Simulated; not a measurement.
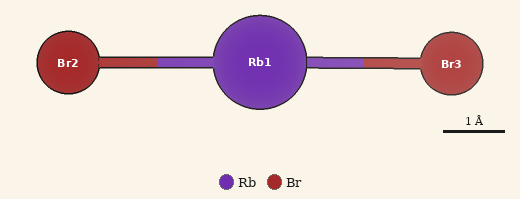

**Figure 1.** The structure as given in the input (ball-and-stick view, seen on its broad side; atoms are numbered from 1 in the order of the input). Sticks mark near contacts. Bond lengths as drawn: Br–Rb 3.20 Å.

## RbBr2 (charge −1): single-point calculation

System: RbBr2, charge −1.
Method: RKS r2SCAN0-D4/def2-TZVPD.

The geometry comes from this level: PBE0-D4/def2-TZVPD.

## The input
```yaml
crystal:
  periodic: [false, false, false]
  atoms:
    - {symbol: Rb, position_ang: [-0.004382, -0.006142, 0.003517]}
    - {symbol: Br, position_ang: [0.169873, 1.501425, 2.823378]}
    - {symbol: Br, position_ang: [-0.165491, -1.495283, -2.826895]}
basis:
  gaussian: {orbitals: def2-TZVPD, initial_orbitals: start.molden}
total_charge: -1
hamiltonian: {xc: {name: r2SCAN0}, dispersion: d4}
scf: {omitted_lower_state_checks: [starts]}
output: {orbitals: {seedname: orbitals}}
```

Hardware: 4 threads of Arm Neoverse V2, 23 GiB of memory available, shared host.

Launch command:
```bash
dft run in.yaml --threads 4 --pin off --events-out ev --progress --plain --max-ram 3916MiB
```

## What the program printed
```
Functional definition: r2SCAN0
  name "r2SCAN0"
  cite "Bursch, Neugebauer, Ehlert & Grimme, J. Chem. Phys. 156, 134105 (2022) doi:10.1063/5.0086040"
  cite "Furness, Kaplan, Ning, Perdew & Sun, J. Phys. Chem. Lett. 11, 8208 (2020) doi:10.1021/acs.jpclett.0c02405"
  cite "Furness, Kaplan, Ning, Perdew & Sun, J. Phys. Chem. Lett. 11, 9248 (2020) doi:10.1021/acs.jpclett.0c03077"
  parent r2scan
  parameter a = 0.25
  parameter k0 = 0.174
  parameter k1 = 0.065
  parameter a1 = 4.9479
  exchange = (1 - a)*r2scan_x(k0 = k0, k1 = k1, a1 = a1) + a*exact_x
  correlation = r2scan_c
these checks for a lower state are left out or cut short: starts
1268 factors; their error is unknown
mean field evaluation 1: about -140753.1275 eV, gradient 8.3e0 eV
mean field evaluation 2: about -140753.1504 eV, gradient 5.9e-2 eV
mean field evaluation 4: about -140753.7896 eV, gradient 3.7e-4 eV
mean field evaluation 8: about -140753.7896 eV, gradient 9.1e-6 eV
mean field -140753.78962904 eV, -5172.6063625220 hartree, gradient 9.1e-6 eV, S^2 0.000000; 0 other end points of the search recorded, 0 dependent functions left out
reference -140753.78964389 eV, -5172.6063630677 hartree; 40, 40 occupied and 107, 107 virtual orbitals, 1268 factors
Total energy: -140753.80072569 eV, -5172.6067703163 hartree
Checks for a lower state left out: starts
```

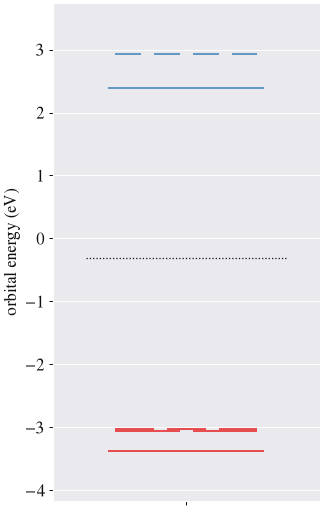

**Figure 2.** Orbital energies near the frontier; the dotted line parts filled from empty levels, and levels within 0.02 eV of each other stand side by side. Highest filled −3.03 eV, lowest empty 2.39 eV, 5.42 eV apart.

## Summary

```csv
quantity,value
outcome,converged
total energy,−140753.8007 eV
mean-field energy,−140753.7896 eV
dispersion energy,−0.0111 eV
SCF solution under orbital rotations,stable
HOMO,−3.03 eV
LUMO,2.39 eV
wall time,3.7 s (CPU time 13 s)
peak memory,0.43 GiB
```
